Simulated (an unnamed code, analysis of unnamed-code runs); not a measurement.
**SrAl2S4 (Cccm): the host for defect calculations**

Aim: the runs on the perfect crystal SrAl2S4 (Cccm) that a defect calculation needs first.

Program: the unnamed code. Level of theory: plane-wave PAW DFT, PBEsol; single point of the host's primitive cell on a dense mesh, in the first sound run; inputs show where later runs differ. Results are calculated unless marked as measured.

### Step 1. Set-up

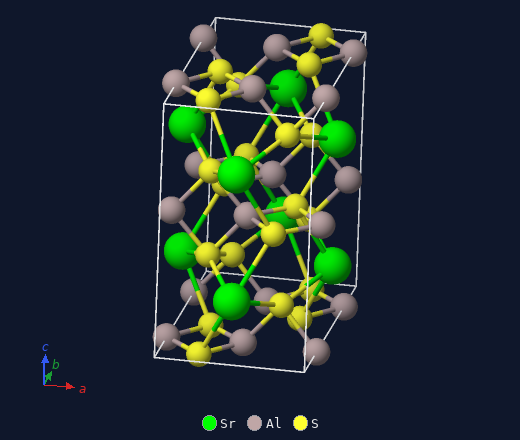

The starting structure, seen slightly off an axis (strontium green, aluminium light grey, sulfur yellow). This picture shows the conventional cell, with its axes. Some periodic images of atoms are drawn too.

### Step 2. Primitive cell on a dense mesh

A dense mesh gives the host's converged energy, against which the supercell's sampling is tested.

dense/input.yaml

```yaml
crystal:
  lattice:
    - [2.9585428158, -5.1834085452, 0.0]
    - [2.9585428158, 5.1834085452, 0.0]
    - [0.0, 0.0, 10.4147745214]
  atoms:
    - { symbol: Sr, position: [0.5, 0.5, 0.25] }
    - { symbol: Sr, position: [0.5, 0.5, 0.75] }
    - { symbol: Al, position: [0.7627812155, 0.2396273629, 0.0] }
    - { symbol: Al, position: [0.2372187845, 0.7603726371, 0.0] }
    - { symbol: Al, position: [0.7603726371, 0.2372187845, 0.5] }
    - { symbol: Al, position: [0.2396273629, 0.7627812155, 0.5] }
    - { symbol: S, position: [0.3527276936, 0.1821343324, 0.0] }
    - { symbol: S, position: [0.6472723064, 0.8178656676, 0.0] }
    - { symbol: S, position: [0.8178656676, 0.6472723064, 0.5] }
    - { symbol: S, position: [0.1821343324, 0.3527276936, 0.5] }
    - { symbol: S, position: [0.5, 0.0, 0.3348619159] }
    - { symbol: S, position: [0.0, 0.5, 0.1651380841] }
    - { symbol: S, position: [0.5, 0.0, 0.6651380841] }
    - { symbol: S, position: [0.0, 0.5, 0.8348619159] }
basis:
  ecutwfc: 700
  xc_grid: 2
hamiltonian:
  xc: pbesol
kpoints:
  mp_grid: { grid: [6, 6, 3] }
scf:
  occupations: { method: fermi_dirac, width: 0.01 }
  max_iter: 80
```

Started as:

```sh
$ dft run input.yaml --threads 4 --pin off --max-ram 7536MiB --backend cpu --events-out ev --progress --plain --runs-dir out
```

Numbers of over 12 decimals in the logs are rounded to 6 here.

Output:

```text
Engine: dft, x86_64-unknown-linux-gnu
Pseudopotentials: kind: paw
Pseudopotential: Sr, paw, valence charge 10, recommended cutoff 420 eV (normal), Sr.paw
Pseudopotential: Al, paw, valence charge 3, recommended cutoff 420 eV (normal), Al.paw
Pseudopotential: S, paw, valence charge 6, recommended cutoff 420 eV (normal), S.paw
Functional definition: PBEsol
  exchange = pbesol_x
  correlation = pbesol_c
Crystal: 14 atoms, lattice volume = 319.428 Å³
Basis set: ecut = 700 eV, 13411 PW (Γ), exchange–correlation on 108×108×180 points (8 copies of the dense FFT grid, shifted against one another)
Bands: 54, of which v1, the nominal top of the filled ones, is band 40 counted from 1 (39 counted from 0)
Symmetry: 8 space group operations
Space group: Cccm (ITA 66), of the structure as read, at distance tolerance 6.8e-5 Å
k-points: 26 of 108
Non-local potential: Sr, projectors of the file, l = 0: 3, l = 1: 2, l = 2: 2
Non-local potential: Al, projectors of the file, l = 0: 2, l = 1: 2, l = 2: 1
Non-local potential: S, projectors of the file, l = 0: 2, l = 1: 2, l = 2: 2
PAW form: soft (Blöchl's): semilocal exchange-correlation on the pseudo side does not see the compensation charge
PAW frozen core: Sr, regenerated for the run's functional, and the local potential with it (the file was generated under x = pbe(κ = 0.804, μ = 0.219515), c = pbe(β = 0.066725))
PAW frozen core: Al, regenerated for the run's functional, and the local potential with it (the file was generated under x = pbe(κ = 0.804, μ = 0.219515), c = pbe(β = 0.066725))
PAW frozen core: S, regenerated for the run's functional, and the local potential with it (the file was generated under x = pbe(κ = 0.804, μ = 0.219515), c = pbe(β = 0.066725))
PAW one-centre angular grid: Sr, 110 points (default); XC on 64 Gauss nodes
PAW one-centre angular grid: Al, 110 points (default); XC on 64 Gauss nodes
PAW one-centre angular grid: S, 110 points (default); XC on 64 Gauss nodes
Initial density: superposition of atomic densities (neutral atoms: chi_scale 0, normalization atom), corrected by the library's trained network
Initial wavefunctions: pseudopotential atomic-orbital guess
Functional: x = pbesol(κ = 0.804, μ = 0.123457), c = pbesol(β = 0.046)
SCF iter   1: F=—  HF=-16182.467244 eV  |F-HF|=—  |Δ(HF+E_count)|=         —  Δρ=3.77e-3  dr2=7.21e-2  ethr=1.77e-3  ⟨swp⟩=10.5  Hψ=8613  notcnv=0  defer=10
preconditioner: auto → Resta (q_TF=auto, 2.166 Å⁻¹)  ε∞=3.5  [insulator: Δε(μ)=3.735 eV  Ē_g=11.366 eV  σ=0.010 eV  W_gap=1.00  n_scr=42 (ndim 8)  ℏωp=18.1 eV  f_vac=0.036  D(μ)=0.00/eV (n_scr^D=0)  ε∞_Penn≈3.5]
SCF iter   2: F=—  HF=-16182.448558 eV  |F-HF|=—  |Δ(HF+E_count)|=   1.87e-2  Δρ=1.49e-3  dr2=1.05e-2  ethr=9.01e-5  ⟨swp⟩=3.0  Hψ=2526  notcnv=0  defer=196
SCF iter   3: F=—  HF=-16182.447384 eV  |F-HF|=—  |Δ(HF+E_count)|=   1.17e-3  Δρ=4.08e-4  dr2=4.77e-4  ethr=1.31e-5  ⟨swp⟩=4.0  Hψ=2257  notcnv=0  defer=66
automatic band count: iteration 3 solves 49 bands in place of 54: the levels show a gap, and the empty bands left out lie too high to hold charge; the band table lists the bands solved (type scf.n_extra_bands for more)
SCF iter   4: F=—  HF=-16182.447523 eV  |F-HF|=—  |Δ(HF+E_count)|=   1.39e-4  Δρ=7.08e-5  dr2=1.88e-5  ethr=5.97e-7  ⟨swp⟩=2.4  Hψ=2130  notcnv=0  defer=66
SCF iter   5: F=—  HF=-16182.447488 eV  |F-HF|=—  |Δ(HF+E_count)|=   3.49e-5  Δρ=1.53e-5  dr2=1.04e-6  ethr=2.35e-8  ⟨swp⟩=2.0  Hψ=2130  notcnv=0  defer=66
SCF iter   6: F=-16182.447490 eV  HF=-16182.447490 eV  |F-HF|=4.09e-7  |Δ(HF+E_count)|=   2.26e-6  Δρ=4.35e-6  dr2=1.30e-7  ethr=3.99e-10  ⟨swp⟩=3.0  Hψ=3433  notcnv=0
SCF 1 converged in 6 iterations: F = -16182.447490 eV  dr2 = 1.30e-7
  greatest PAW one-centre occupation: 0.986 electrons in one spin orbital (limit 2), on the Sr atom at site 1 (counted from 0), in its partial waves of l = 0
SCF converged after 6 iterations
Free energy (F): -16182.447490 eV
Harris-Foulkes:  -16182.447490 eV  (|F-HF|=4.09e-7)
Internal energy: -16182.447490 eV  (E = F + TS)
E sigma→0 (E₀):  -16182.447490 eV
Fermi energy:    6.350889 eV
--- Per-component energies (eV) ---
  E_band       = -245.944532
  E_kinetic    = 1445.891073
  E_local      = -2569.060534  (includes V_loc(G=0)·N_el)
  E_nonlocal   = 675.661967
  E_hartree    = 742.722876
  E_xc         = -1275.424525
  E_vxc        = -1145.827019  (∫ρ·V_xc dr)
  E_paw        = -11781.874283  (= ΣΔE_a)
  E_vpaw       = -138.061177  (= ΣTr[D̂ρ^β])
  E_aug_tail   = 0.000002  (compensation charges beyond the density's cutoff)
  E_ewald      = -3421.204912
  E_core_change = 0.840845  (= ΣΔE_core)
  E_smearing   = -0.000000  (= −TS)
  E_closure    = 0.000000  (closes the sum)
  Σ components = -16182.447490   (vs F -16182.447490, Δ=0.00e0)
```

Run time: 5.3 s. Hardware: 4 threads of AMD EPYC 9R45, shared host; peak memory 1.7 GiB; 19 s of CPU time.

In the SCF lines HF is the Harris–Foulkes energy and dr2 the Hartree energy of the density residual, in eV; the loop may stop once dr2 is under the threshold and the program's other checks hold. Hψ counts applications of the Hamiltonian.

### Step 3. Self-consistent run

This step: plane-wave PAW DFT, PBEsol; single point of the defect-free supercell, a test of its k-points (unnamed code).

System of this step: SrAl2S4 (Cccm). The cell holds 56 atoms: 8 Sr, 16 Al and 32 S. Its edges and angles: a = 14.695 Å, b = 11.978 Å, c = 11.937 Å, α = 75.8°, β = 52.2°, γ = 52.0°.

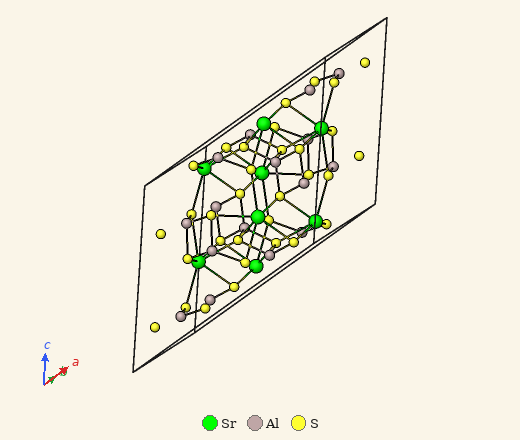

The cell of this step (strontium green, aluminium light grey, sulfur yellow). Bonds to atoms that aren't drawn are left out.

pristine.sampling/input.yaml

```yaml
crystal:
  lattice:
    - [0.0, 10.3668170904, 10.4147745214]
    - [5.9170856315, 0.0, 10.4147745214]
    - [5.9170856315, 10.3668170904, 0.0]
  atoms:
    - { symbol: Sr, position: [0.375, 0.875, 0.125] }
    - { symbol: Sr, position: [0.375, 0.875, 0.625] }
    - { symbol: Sr, position: [0.875, 0.375, 0.125] }
    - { symbol: Sr, position: [0.875, 0.375, 0.625] }
    - { symbol: Sr, position: [0.125, 0.625, 0.375] }
    - { symbol: Sr, position: [0.125, 0.625, 0.875] }
    - { symbol: Sr, position: [0.625, 0.125, 0.375] }
    - { symbol: Sr, position: [0.625, 0.125, 0.875] }
    - { symbol: Al, position: [0.1186093923, 0.8813906077, 0.1198136814] }
    - { symbol: Al, position: [0.1186093923, 0.8813906077, 0.6198136814] }
    - { symbol: Al, position: [0.6186093923, 0.3813906077, 0.1198136814] }
    - { symbol: Al, position: [0.6186093923, 0.3813906077, 0.6198136814] }
    - { symbol: Al, position: [0.3813906077, 0.6186093923, 0.3801863186] }
    - { symbol: Al, position: [0.3813906077, 0.6186093923, 0.8801863186] }
    - { symbol: Al, position: [0.8813906077, 0.1186093923, 0.3801863186] }
    - { symbol: Al, position: [0.8813906077, 0.1186093923, 0.8801863186] }
    - { symbol: Al, position: [0.3698136814, 0.1301863186, 0.3686093923] }
    - { symbol: Al, position: [0.3698136814, 0.1301863186, 0.8686093923] }
    - { symbol: Al, position: [0.8698136814, 0.6301863186, 0.3686093923] }
    - { symbol: Al, position: [0.8698136814, 0.6301863186, 0.8686093923] }
    - { symbol: Al, position: [0.1301863186, 0.3698136814, 0.1313906077] }
    - { symbol: Al, position: [0.1301863186, 0.3698136814, 0.6313906077] }
    - { symbol: Al, position: [0.6301863186, 0.8698136814, 0.1313906077] }
    - { symbol: Al, position: [0.6301863186, 0.8698136814, 0.6313906077] }
    - { symbol: S, position: [0.3236361532, 0.6763638468, 0.0910671662] }
    - { symbol: S, position: [0.3236361532, 0.6763638468, 0.5910671662] }
    - { symbol: S, position: [0.8236361532, 0.1763638468, 0.0910671662] }
    - { symbol: S, position: [0.8236361532, 0.1763638468, 0.5910671662] }
    - { symbol: S, position: [0.1763638468, 0.8236361532, 0.4089328338] }
    - { symbol: S, position: [0.1763638468, 0.8236361532, 0.9089328338] }
    - { symbol: S, position: [0.6763638468, 0.3236361532, 0.4089328338] }
    - { symbol: S, position: [0.6763638468, 0.3236361532, 0.9089328338] }
    - { symbol: S, position: [0.3410671662, 0.1589328338, 0.0736361532] }
    - { symbol: S, position: [0.3410671662, 0.1589328338, 0.5736361532] }
    - { symbol: S, position: [0.8410671662, 0.6589328338, 0.0736361532] }
    - { symbol: S, position: [0.8410671662, 0.6589328338, 0.5736361532] }
    - { symbol: S, position: [0.1589328338, 0.3410671662, 0.4263638468] }
    - { symbol: S, position: [0.1589328338, 0.3410671662, 0.9263638468] }
    - { symbol: S, position: [0.6589328338, 0.8410671662, 0.4263638468] }
    - { symbol: S, position: [0.6589328338, 0.8410671662, 0.9263638468] }
    - { symbol: S, position: [0.4174309579, 0.9174309579, 0.3325690421] }
    - { symbol: S, position: [0.4174309579, 0.9174309579, 0.8325690421] }
    - { symbol: S, position: [0.9174309579, 0.4174309579, 0.3325690421] }
    - { symbol: S, position: [0.9174309579, 0.4174309579, 0.8325690421] }
    - { symbol: S, position: [0.0825690421, 0.0825690421, 0.1674309579] }
    - { symbol: S, position: [0.0825690421, 0.0825690421, 0.6674309579] }
    - { symbol: S, position: [0.5825690421, 0.5825690421, 0.1674309579] }
    - { symbol: S, position: [0.5825690421, 0.5825690421, 0.6674309579] }
    - { symbol: S, position: [0.0825690421, 0.5825690421, 0.1674309579] }
    - { symbol: S, position: [0.0825690421, 0.5825690421, 0.6674309579] }
    - { symbol: S, position: [0.5825690421, 0.0825690421, 0.1674309579] }
    - { symbol: S, position: [0.5825690421, 0.0825690421, 0.6674309579] }
    - { symbol: S, position: [0.4174309579, 0.4174309579, 0.3325690421] }
    - { symbol: S, position: [0.4174309579, 0.4174309579, 0.8325690421] }
    - { symbol: S, position: [0.9174309579, 0.9174309579, 0.3325690421] }
    - { symbol: S, position: [0.9174309579, 0.9174309579, 0.8325690421] }
basis:
  ecutwfc: 700
  xc_grid: 2
hamiltonian:
  xc: pbesol
kpoints:
  mp_grid: { grid: [1, 1, 1] }
scf:
  occupations: { method: fermi_dirac, width: 0.01 }
  max_iter: 80
```

Output:

```text
[...]
Crystal: 56 atoms, lattice volume = 1277.713 Å³
Basis set: ecut = 700 eV, 53781 PW (Γ), exchange–correlation on 256×216×216 points (8 copies of the dense FFT grid, shifted against one another)
Bands: 216, of which v1, the nominal top of the filled ones, is band 160 counted from 1 (159 counted from 0)
Symmetry: 32 space group operations
[...]
k-points: 1
[...]
SCF iter   1: F=—  HF=-64729.603220 eV  |F-HF|=—  |Δ(HF+E_count)|=         —  Δρ=3.69e-3  dr2=2.76e-1  ethr=1.77e-3  ⟨swp⟩=10.0  Hψ=1330  notcnv=0  defer=4
[...]
SCF iter   6: F=-64729.529453 eV  HF=-64729.529453 eV  |F-HF|=2.28e-7  |Δ(HF+E_count)|=   1.64e-6  Δρ=2.69e-6  dr2=1.29e-7  ethr=3.13e-10  ⟨swp⟩=3.0  Hψ=510  notcnv=0
SCF 1 converged in 6 iterations: F = -64729.529453 eV  dr2 = 1.29e-7
[...]
SCF converged after 6 iterations
Free energy (F): -64729.529453 eV
[...]
Internal energy: -64729.529453 eV  (E = F + TS)
E sigma→0 (E₀):  -64729.529453 eV
Fermi energy:    6.338496 eV
[...]
```

The job ended after 5.1 s (4 threads; peak memory 2.5 GiB).

This step gave:

| Item | Value |
| --- | --- |
| energy over dense mesh | 0.004652 eV/atom |

[end of part 1 of 3]

[Logs are printed without paths, hosts, clocks, repeated set-up lines and the standing remarks that a program may print on its own settings, such as how far it seeks lower states.]

[Hosts, paths, dates, database ids (printed as entryN), source tags and the programs' standing remarks are cut or masked in the printed files.]

[Runs of the host that timed out are not shown.]

[For some hosts the program warned that the k-mesh of the response run may be too coarse for force constants and the static dielectric constant; such warnings are not always shown.]
